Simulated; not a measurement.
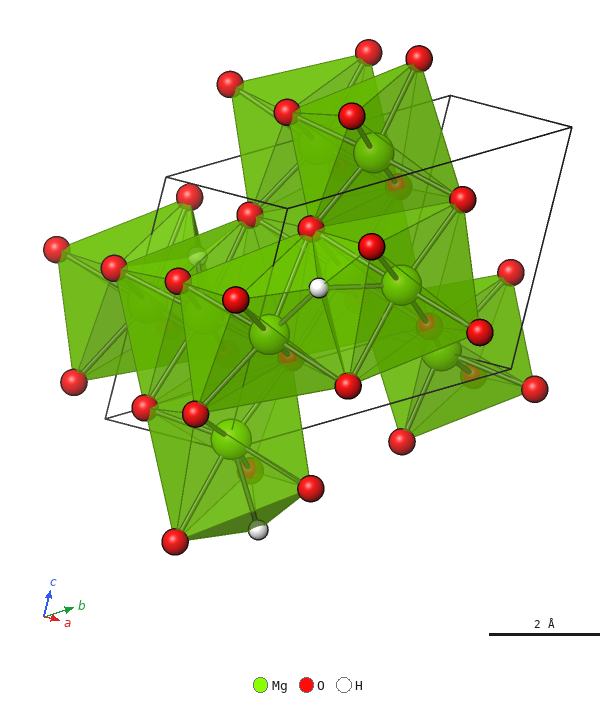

Fig. 1: The input geometry (polyhedral view of the cell of the calculation, seen slightly off an axis; polyhedra are completed across the faces of the cell).

## Run report: Mg8HO8, molecular dynamics (part 1 of 5)

System: Mg8HO8 (defect cell, 17 atoms in the cell).
Method: DFT LDA, scalar-relativistic, plane waves, PAW, PAW set soft_1, spin-polarised.

The structure derives from an entry of the Crystallography Open Database. It belongs to a series of runs on one base structure; here: dynamics from the last frame of the run before.

**Input**
```yaml
accuracy: low
crystal:
  lattice:
    - [0.0, 3.876, 3.876]
    - [3.876, 0.0, 3.876]
    - [3.876, 3.876, 0.0]
  atoms:
    - { symbol: Mg, position: [-0.03692914, 0.02437663, 0.0334928] }
    - { symbol: O, position: [0.24447987, 0.27810647, 0.20550839] }
    - { symbol: Mg, position: [-0.00560796, 0.05323893, 0.46137911] }
    - { symbol: O, position: [0.23655944, 0.23866506, 0.79313958] }
    - { symbol: Mg, position: [0.02507368, 0.5345448, -0.04263761] }
    - { symbol: O, position: [0.21970209, 0.73899285, 0.26780877] }
    - { symbol: Mg, position: [-0.01582519, 0.51217636, 0.50927542] }
    - { symbol: O, position: [0.28236817, 0.75239219, 0.74303464] }
    - { symbol: Mg, position: [0.4792286, -0.02732439, 0.01721412] }
    - { symbol: O, position: [0.76148762, 0.27248944, 0.25950901] }
    - { symbol: Mg, position: [0.47895919, 0.03927605, 0.4831947] }
    - { symbol: O, position: [0.69389538, 0.25897543, 0.78888768] }
    - { symbol: Mg, position: [0.48452352, 0.5264077, -0.01382963] }
    - { symbol: O, position: [0.74602911, 0.77433754, 0.21909081] }
    - { symbol: Mg, position: [0.51080149, 0.51884125, 0.49658215] }
    - { symbol: O, position: [0.73257457, 0.78669988, 0.73676349] }
    - { symbol: H, position: [0.1058365, 0.14274528, 0.63785557], spin: 1.0 }
magnetization:
  spin_polarized: true
basis:
  ecutwfc: 420.0
kpoints:
  mp_grid: { grid: [2, 2, 2] }
hamiltonian:
  xc: lda
  pseudopotentials: { kind: paw, paw: { folder: soft_1 } }
scf:
  occupations: { method: fermi_dirac, width: 0.05 }
  lower_state_search: "off"
md:
  timestep: 0.5
  n_steps: 180
  ensemble: nvt_langevin
  temperature: 1680.0
  initial_velocities: maxwell_boltzmann
  seed: 643265
  friction: 0.02
```

Machine: 1 thread of AMD EPYC (Zen 3), 32 GiB of memory available, shared host.

Launch command:
```bash
dft run input.yaml --threads 1 --pin off --max-ram 3072MiB --backend cpu --events-out ev --progress --plain --runs-dir out
```

**The program's output**
```
Warning: md: disabling space-group detection — thermal motion breaks the input geometry's symmetry, so no spatial operation reduces the k-mesh or symmetrises the density; time reversal is kept, so that k and −k are solved as one point where they differ and the mesh holds both, and exact exchange and, on two spinor components, a DFT+U term hold to it where the run has them: on two components no moment then forms, and a state that bears one, which a typed moment (crystal.atoms[].spin; refused beside efield: under a hybrid functional) reaches, can lie lower, under hf by electronvolts; crystal.symmetry.detect: false (a key that needs symmetry detection or time reversal refuses this as the deck is read) with time_reversal: false beside it drops time reversal too
Warning: [file] the record states the generating functional pbe (its physics header spells it `PBE`), which answers neither for hamiltonian.xc's functional nor for the lda family's — results may be inconsistent (PPs are generated against a specific XC)
Warning: [file] the record states the generating functional pbe (its physics header spells it `PBE`), which answers neither for hamiltonian.xc's functional nor for the lda family's — results may be inconsistent (PPs are generated against a specific XC)
Warning: [file] the record states the generating functional pbe (its physics header spells it `PBE`), which answers neither for hamiltonian.xc's functional nor for the lda family's — results may be inconsistent (PPs are generated against a specific XC)
Engine: dft, x86_64-unknown-linux-gnu
Pseudopotentials: kind: paw
Pseudopotential: Mg, paw, valence charge 10, recommended cutoff 420 eV (normal), [file]
Pseudopotential: O, paw, valence charge 6, recommended cutoff 420 eV (normal), [file]
Pseudopotential: H, paw, valence charge 1, recommended cutoff 420 eV (normal), [file]
Functional definition: SPW92
  exchange = slater_x
  correlation = pw_c
Crystal: 17 atoms, lattice volume = 116.461 Å³
Basis set: ecut = 420 eV, 2229 PW (Γ)
Bands: 82, of which v1, the nominal top of the filled ones, is band 65 counted from 1 (64 counted from 0)
Symmetry: 1 space group operations
k-points: 8
Non-local potential: Mg, projectors of the file, l = 0: 3, l = 1: 2, l = 2: 1
Non-local potential: O, projectors of the file, l = 0: 2, l = 1: 2, l = 2: 1
Non-local potential: H, projectors of the file, l = 0: 2, l = 1: 1
PAW form: soft (Blöchl's): semilocal exchange-correlation on the pseudo side does not see the compensation charge
PAW frozen core: Mg, regenerated for the run's functional, and the local potential with it (the file was generated under x = pbe(κ = 0.804, μ = 0.2195149727645171), c = pbe(β = 0.06672455060314922))
PAW frozen core: O, regenerated for the run's functional, and the local potential with it (the file was generated under x = pbe(κ = 0.804, μ = 0.2195149727645171), c = pbe(β = 0.06672455060314922))
PAW one-centre angular grid: Mg, 110 points (default); XC on 64 Gauss nodes
PAW one-centre angular grid: O, 110 points (default); XC on 64 Gauss nodes
PAW one-centre angular grid: H, 110 points (default); XC on 64 Gauss nodes
Initial density: superposition of atomic densities (chi_scale 0.1, normalization cell, long waves kept (reshape's long-wave potential 0.03 eV rms))
Starting moments: Σ|m| = 1 μB on 1 of 17 sites
Initial wavefunctions: pseudopotential atomic-orbital guess
Functional: x = slater, c = lda
SCF iter   1: F=—  HF=-19684.124284 eV  |F-HF|=—  |Δ(HF+E_count)|=         —  Δρ=4.27e-2 (↑4.08e-2 ↓4.27e-2)  dr2=4.95e0  dr2_m=1.06e-1  M=0.750 μB ∫|m|=0.766 μB  β_m=0.30  ethr=3.10e-3  ⟨swp⟩=6.0  Hψ=5247  notcnv=0  defer=33
preconditioner: auto → Kerker (q_TF=auto, 2.775 Å⁻¹)  [metal: Δε(μ)=0.049 eV  Ē_g=18.200 eV  σ=0.050 eV  W_gap=0.24  n_scr=50 (ndim 8)  ℏωp=27.7 eV  f_vac=0.000  D(μ)=1.19/eV (n_scr^D=0)]
spin=Collinear: Kerker preconditioning applied to the charge; magnetization (m = ρ↑ − ρ↓) channel mixes plain (no charge-response kernel on spin).
SCF iter   2: F=—  HF=-19683.676203 eV  |F-HF|=—  |Δ(HF+E_count)|=   4.48e-1  Δρ=3.14e-2 (↑2.97e-2 ↓3.14e-2)  dr2=2.82e0  dr2_m=5.93e-2  M=0.750 μB ∫|m|=0.765 μB  β_m=0.30  ethr=3.10e-3  ⟨swp⟩=2.0  Hψ=1647  notcnv=0  defer=152
SCF iter   3: F=—  HF=-19683.309695 eV  |F-HF|=—  |Δ(HF+E_count)|=   3.67e-1  Δρ=1.08e-2 (↑9.27e-3 ↓1.08e-2)  dr2=2.28e-1  dr2_m=3.12e-2  M=0.748 μB ∫|m|=0.764 μB  β_m=0.30  ethr=2.18e-3  ⟨swp⟩=2.5  Hψ=2208  notcnv=0  defer=152
SCF iter   4: F=—  HF=-19683.243994 eV  |F-HF|=—  |Δ(HF+E_count)|=   6.57e-2  Δρ=5.52e-3 (↑4.86e-3 ↓5.52e-3)  dr2=5.16e-2  dr2_m=1.74e-2  M=0.746 μB ∫|m|=0.764 μB  β_m=0.30  ethr=1.77e-4  ⟨swp⟩=2.1  Hψ=2637  notcnv=0  defer=158
SCF iter   5: F=—  HF=-19683.242448 eV  |F-HF|=—  |Δ(HF+E_count)|=   1.55e-3  Δρ=3.82e-3 (↑3.82e-3 ↓3.64e-3)  dr2=1.93e-2  dr2_m=9.71e-3  M=0.744 μB ∫|m|=0.764 μB  β_m=0.30  ethr=4.00e-5  ⟨swp⟩=2.1  Hψ=2297  notcnv=0  defer=158
SCF iter   6: F=—  HF=-19683.243013 eV  |F-HF|=—  |Δ(HF+E_count)|=   5.65e-4  Δρ=2.50e-3 (↑2.50e-3 ↓2.19e-3)  dr2=4.52e-3  dr2_m=5.07e-3  M=0.742 μB ∫|m|=0.765 μB  β_m=0.30  ethr=1.49e-5  ⟨swp⟩=2.0  Hψ=1643  notcnv=0  defer=158
SCF iter   7: F=—  HF=-19683.243720 eV  |F-HF|=—  |Δ(HF+E_count)|=   7.07e-4  Δρ=1.74e-3 (↑1.71e-3 ↓1.74e-3)  dr2=2.09e-3  dr2_m=2.87e-3  M=0.740 μB ∫|m|=0.765 μB  β_m=0.30  ethr=3.50e-6  ⟨swp⟩=1.8  Hψ=1666  notcnv=0  defer=158
Mixer restart at iter 7: flushing history
spin-set hold released at iteration 7 (site moments contracting): the magnetisation degrees of freedom join the quasi-Newton model from the next iteration; the mixer history was flushed
SCF iter   8: F=—  HF=-19683.244718 eV  |F-HF|=—  |Δ(HF+E_count)|=   9.98e-4  Δρ=1.37e-3 (↑1.27e-3 ↓1.37e-3)  dr2=1.63e-3  dr2_m=1.67e-3  M=0.738 μB ∫|m|=0.764 μB  β_m=0.65  ethr=1.62e-6  ⟨swp⟩=1.5  Hψ=1162  notcnv=0  defer=158
SCF iter   9: F=—  HF=-19683.245776 eV  |F-HF|=—  |Δ(HF+E_count)|=   1.06e-3  Δρ=2.41e-4 (↑1.83e-4 ↓2.41e-4)  dr2=4.60e-4  dr2_m=2.03e-5  M=0.727 μB ∫|m|=0.760 μB  β_m=0.82  ethr=1.27e-6  ⟨swp⟩=2.0  Hψ=1646  notcnv=0  defer=158
SCF iter  10: F=—  HF=-19683.245631 eV  |F-HF|=—  |Δ(HF+E_count)|=   1.45e-4  Δρ=1.28e-4 (↑1.28e-4 ↓1.12e-4)  dr2=1.26e-4  dr2_m=4.99e-6  M=0.723 μB ∫|m|=0.756 μB  β_m=0.91  ethr=3.57e-7  ⟨swp⟩=2.0  Hψ=1515  notcnv=0  defer=158
SCF iter  11: F=—  HF=-19683.245576 eV  |F-HF|=—  |Δ(HF+E_count)|=   5.48e-5  Δρ=6.17e-5 (↑5.35e-5 ↓6.17e-5)  dr2=1.29e-5  dr2_m=1.05e-6  M=0.720 μB ∫|m|=0.753 μB  β_m=0.89  ethr=9.74e-8  ⟨swp⟩=2.1  Hψ=2032  notcnv=0  defer=158
SCF iter  12: F=—  HF=-19683.245578 eV  |F-HF|=—  |Δ(HF+E_count)|=   1.61e-6  Δρ=2.68e-5 (↑2.58e-5 ↓2.68e-5)  dr2=1.81e-6  dr2_m=5.06e-7  M=0.721 μB ∫|m|=0.754 μB  β_m=0.95  ethr=9.96e-9  ⟨swp⟩=2.1  Hψ=1693  notcnv=0  defer=158
SCF iter  13: F=—  HF=-19683.245578 eV  |F-HF|=—  |Δ(HF+E_count)|=   5.04e-8  Δρ=1.29e-5 (↑1.06e-5 ↓1.29e-5)  dr2=2.40e-7  dr2_m=1.08e-7  M=0.721 μB ∫|m|=0.754 μB  β_m=0.97  ethr=1.40e-9  ⟨swp⟩=2.7  Hψ=1983  notcnv=0  defer=158
iter 14 did not close the SCF: its close was put off for a magnetic moment that had not settled (scf_convergence_deferred on its scf_iter line)
SCF iter  14: F=-19683.245578 eV  HF=-19683.245578 eV  |F-HF|=6.34e-8  |Δ(HF+E_count)|=   8.97e-8  Δρ=5.70e-6 (↑5.70e-6 ↓5.13e-6)  dr2=8.12e-8  dr2_m=8.29e-9  M=0.722 μB ∫|m|=0.755 μB  β_m=0.88  ethr=7.75e-11  ⟨swp⟩=4.1  Hψ=4061  notcnv=0
SCF iter  15: F=-19683.245578 eV  HF=-19683.245578 eV  |F-HF|=2.32e-9  |Δ(HF+E_count)|=   1.18e-8  Δρ=9.13e-7 (↑8.39e-7 ↓9.13e-7)  dr2=3.79e-9  dr2_m=8.32e-11  M=0.722 μB ∫|m|=0.755 μB  ethr=6.30e-11  ⟨swp⟩=2.0  Hψ=4010  notcnv=0
SCF 1 converged in 15 iterations: F = -19683.245578 eV  dr2 = 3.79e-9
  greatest PAW one-centre occupation: 1.002 electrons in one spin orbital (limit 2), on the Mg atom at site 8 (counted from 0), in its partial waves of l = 1
md step     0: t =     0.00 fs  T =  1581.2 K  F+E_penalty+E_count = -19683.24557766 eV  E_kin = 3.474509 eV  (15 SCF iters)
Initial density: handed on by an earlier stage of this run
Starting moments: Σ|m| = 1 μB on 1 of 17 sites; this step starts from the density that it was given
Initial wavefunctions: those handed on with the density
iter 1 solved again at ethr=2.43e-6 eV; its pass at ethr=3.10e-3 eV (dr2=3.13e-3 eV) is discarded
SCF iter   1: F=—  HF=-19683.250532 eV  |F-HF|=—  |Δ(HF+E_count)|=         —  Δρ=1.38e-3 (↑9.52e-4 ↓1.38e-3)  dr2=3.11e-3  dr2_m=3.15e-4  M=0.719 μB ∫|m|=0.752 μB  β_m=0.30  ethr=2.43e-6  ⟨swp⟩=3.0  Hψ=4855  notcnv=0
preconditioner: auto → Kerker (q_TF=auto, 2.775 Å⁻¹)  [metal: Δε(μ)=0.300 eV  Ē_g=18.000 eV  σ=0.050 eV  W_gap=0.50  n_scr=50 (ndim 8)  ℏωp=27.7 eV  f_vac=0.000  D(μ)=1.50/eV (n_scr^D=8)]
[...]
spin=Collinear: Kerker preconditioning applied to the charge; magnetization (m = ρ↑ − ρ↓) channel mixes plain (no charge-response kernel on spin).
md step     1: t =     0.50 fs  T =  1556.1 K  F+E_penalty+E_count = -19683.24993891 eV  E_kin = 3.419509 eV  (8 SCF iters)
[... from here on the SCF iterations and repeated set-up lines of each step are left out, up to the last step ...]
md step     2: t =     1.00 fs  T =  1536.7 K  F+E_penalty+E_count = -19683.25418874 eV  E_kin = 3.376812 eV  (7 SCF iters)
md step     3: t =     1.50 fs  T =  1590.3 K  F+E_penalty+E_count = -19683.25504798 eV  E_kin = 3.494575 eV  (9 SCF iters)
md step     4: t =     2.00 fs  T =  1704.5 K  F+E_penalty+E_count = -19683.25926457 eV  E_kin = 3.745591 eV  (9 SCF iters)
md step     5: t =     2.50 fs  T =  1643.5 K  F+E_penalty+E_count = -19683.25615219 eV  E_kin = 3.611558 eV  (8 SCF iters)
md step     6: t =     3.00 fs  T =  1683.0 K  F+E_penalty+E_count = -19683.24454406 eV  E_kin = 3.698213 eV  (7 SCF iters)
md step     7: t =     3.50 fs  T =  1694.1 K  F+E_penalty+E_count = -19683.22389350 eV  E_kin = 3.722660 eV  (7 SCF iters)
md step     8: t =     4.00 fs  T =  1699.4 K  F+E_penalty+E_count = -19683.19536049 eV  E_kin = 3.734291 eV  (7 SCF iters)
md step     9: t =     4.50 fs  T =  1688.9 K  F+E_penalty+E_count = -19683.17117555 eV  E_kin = 3.711120 eV  (7 SCF iters)
md step    10: t =     5.00 fs  T =  1674.8 K  F+E_penalty+E_count = -19683.15085176 eV  E_kin = 3.680276 eV  (7 SCF iters)
md step    11: t =     5.50 fs  T =  1604.2 K  F+E_penalty+E_count = -19683.14022239 eV  E_kin = 3.525204 eV  (7 SCF iters)
md step    12: t =     6.00 fs  T =  1644.2 K  F+E_penalty+E_count = -19683.14496960 eV  E_kin = 3.612949 eV  (7 SCF iters)
md step    13: t =     6.50 fs  T =  1651.7 K  F+E_penalty+E_count = -19683.14536049 eV  E_kin = 3.629429 eV  (7 SCF iters)
md step    14: t =     7.00 fs  T =  1674.2 K  F+E_penalty+E_count = -19683.13278283 eV  E_kin = 3.678873 eV  (7 SCF iters)
md step    15: t =     7.50 fs  T =  1678.7 K  F+E_penalty+E_count = -19683.11034358 eV  E_kin = 3.688818 eV  (7 SCF iters)
md step    16: t =     8.00 fs  T =  1761.3 K  F+E_penalty+E_count = -19683.07891694 eV  E_kin = 3.870400 eV  (7 SCF iters)
md step    17: t =     8.50 fs  T =  1763.0 K  F+E_penalty+E_count = -19683.03605772 eV  E_kin = 3.873960 eV  (8 SCF iters)
md step    18: t =     9.00 fs  T =  1691.9 K  F+E_penalty+E_count = -19682.97939835 eV  E_kin = 3.717712 eV  (8 SCF iters)
md step    19: t =     9.50 fs  T =  1650.8 K  F+E_penalty+E_count = -19682.91247937 eV  E_kin = 3.627438 eV  (7 SCF iters)
md step    20: t =    10.00 fs  T =  1636.4 K  F+E_penalty+E_count = -19682.83881234 eV  E_kin = 3.595827 eV  (7 SCF iters)
md step    21: t =    10.50 fs  T =  1597.5 K  F+E_penalty+E_count = -19682.76336664 eV  E_kin = 3.510482 eV  (9 SCF iters)
md step    22: t =    11.00 fs  T =  1598.3 K  F+E_penalty+E_count = -19682.68771605 eV  E_kin = 3.512224 eV  (10 SCF iters)
md step    23: t =    11.50 fs  T =  1510.9 K  F+E_penalty+E_count = -19682.64723817 eV  E_kin = 3.320177 eV  (60 SCF iters)
md step    24: t =    12.00 fs  T =  1388.6 K  F+E_penalty+E_count = -19682.57450496 eV  E_kin = 3.051379 eV  (8 SCF iters)
md step    25: t =    12.50 fs  T =  1325.1 K  F+E_penalty+E_count = -19682.50959515 eV  E_kin = 2.911793 eV  (8 SCF iters)
md step    26: t =    13.00 fs  T =  1302.5 K  F+E_penalty+E_count = -19682.45163292 eV  E_kin = 2.862246 eV  (8 SCF iters)
md step    27: t =    13.50 fs  T =  1257.2 K  F+E_penalty+E_count = -19682.40850898 eV  E_kin = 2.762552 eV  (8 SCF iters)
md step    28: t =    14.00 fs  T =  1269.6 K  F+E_penalty+E_count = -19682.38781471 eV  E_kin = 2.789773 eV  (8 SCF iters)
md step    29: t =    14.50 fs  T =  1298.8 K  F+E_penalty+E_count = -19682.38296852 eV  E_kin = 2.853995 eV  (9 SCF iters)
md step    30: t =    15.00 fs  T =  1295.0 K  F+E_penalty+E_count = -19682.38173267 eV  E_kin = 2.845607 eV  (9 SCF iters)
md step    31: t =    15.50 fs  T =  1268.8 K  F+E_penalty+E_count = -19682.38064945 eV  E_kin = 2.788037 eV  (9 SCF iters)
md step    32: t =    16.00 fs  T =  1309.3 K  F+E_penalty+E_count = -19682.38612910 eV  E_kin = 2.877023 eV  (10 SCF iters)
md step    33: t =    16.50 fs  T =  1204.5 K  F+E_penalty+E_count = -19682.39600419 eV  E_kin = 2.646867 eV  (10 SCF iters)
md step    34: t =    17.00 fs  T =  1272.4 K  F+E_penalty+E_count = -19682.40657821 eV  E_kin = 2.795927 eV  (11 SCF iters)
md step    35: t =    17.50 fs  T =  1216.2 K  F+E_penalty+E_count = -19682.42000154 eV  E_kin = 2.672425 eV  (13 SCF iters)
md step    36: t =    18.00 fs  T =  1295.4 K  F+E_penalty+E_count = -19682.43234644 eV  E_kin = 2.846553 eV  (11 SCF iters)
md step    37: t =    18.50 fs  T =  1308.0 K  F+E_penalty+E_count = -19682.42924614 eV  E_kin = 2.874140 eV  (12 SCF iters)
md step    38: t =    19.00 fs  T =  1275.8 K  F+E_penalty+E_count = -19682.41275678 eV  E_kin = 2.803554 eV  (10 SCF iters)
md step    39: t =    19.50 fs  T =  1275.6 K  F+E_penalty+E_count = -19682.38983797 eV  E_kin = 2.802929 eV  (12 SCF iters)
md step    40: t =    20.00 fs  T =  1262.9 K  F+E_penalty+E_count = -19682.36155206 eV  E_kin = 2.775187 eV  (12 SCF iters)
md step    41: t =    20.50 fs  T =  1298.7 K  F+E_penalty+E_count = -19682.32884258 eV  E_kin = 2.853880 eV  (12 SCF iters)
md step    42: t =    21.00 fs  T =  1397.4 K  F+E_penalty+E_count = -19682.29821564 eV  E_kin = 3.070606 eV  (9 SCF iters)
md step    43: t =    21.50 fs  T =  1486.0 K  F+E_penalty+E_count = -19682.27164204 eV  E_kin = 3.265344 eV  (11 SCF iters)
md step    44: t =    22.00 fs  T =  1523.3 K  F+E_penalty+E_count = -19682.25246815 eV  E_kin = 3.347414 eV  (12 SCF iters)
md step    45: t =    22.50 fs  T =  1566.4 K  F+E_penalty+E_count = -19682.23630227 eV  E_kin = 3.442142 eV  (12 SCF iters)
md step    46: t =    23.00 fs  T =  1435.8 K  F+E_penalty+E_count = -19682.21456496 eV  E_kin = 3.155124 eV  (10 SCF iters)
md step    47: t =    23.50 fs  T =  1441.4 K  F+E_penalty+E_count = -19682.19449284 eV  E_kin = 3.167336 eV  (10 SCF iters)
md step    48: t =    24.00 fs  T =  1464.0 K  F+E_penalty+E_count = -19682.17587289 eV  E_kin = 3.216954 eV  (10 SCF iters)
md step    49: t =    24.50 fs  T =  1553.6 K  F+E_penalty+E_count = -19682.16048084 eV  E_kin = 3.413865 eV  (10 SCF iters)
md step    50: t =    25.00 fs  T =  1533.7 K  F+E_penalty+E_count = -19682.13907494 eV  E_kin = 3.370168 eV  (11 SCF iters)
preconditioner: auto → Kerker (q_TF=auto, 2.775 Å⁻¹)  [metal: Δε(μ)=0.084 eV  Ē_g=17.980 eV  σ=0.050 eV  W_gap=0.39  n_scr=50 (ndim 8)  ℏωp=27.7 eV  f_vac=0.000  D(μ)=2.
[...]
The SCF converged. Along the directions that its mixing steps explored, a Ritz value of the dielectric operator 1 − χ₀K read negative at each of the last 4 readings (its real part and the size of its imaginary part sum to between -0.56 and -0.55).
SCF 181 converged in 13 iterations: F = -19683.345119 eV  dr2 = 3.80e-11
md step   180: t =    90.00 fs  T =  1753.6 K  F+E_penalty+E_count = -19683.34511884 eV  E_kin = 3.853480 eV  (13 SCF iters)
```

Cost: the LDA dynamics run behind this (17 atoms in its input) took 22 min on one thread of AMD EPYC 7R43 (Zen 3). The machine was shared with other jobs. The program was a development build.
